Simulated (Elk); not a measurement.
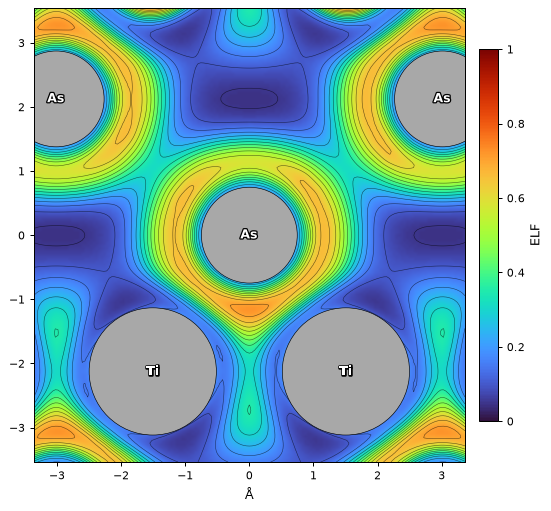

TiAs. Electron localisation function on the (110) plane of the conventional cell. Grey discs cover the atomic cores.

Space group P6₃/mmc; a structure from a database of computed crystals, not necessarily the ambient phase.

Computed with Kohn-Sham DFT of a periodic cell, PBEsol, APW+lo converged (Elk 11.2.3 (patched build)).

**What do the fields say about this system?**

The plane passes through As and Ti nuclei. Ti–As (2.60 Å): the ELF peaks at about 0.65 in the valence shell of As, 1.1 Å from its nucleus, and is about 0.45 at the midpoint.

Run time: the PBEsol single point behind this (4 atoms in its input) took 2.1 min of wall time on 4 threads of AMD EPYC 7R43 (Zen 3). Launch command: `OMP_NUM_THREADS=4 elk`. The host was shared with other jobs, which can slow a run.
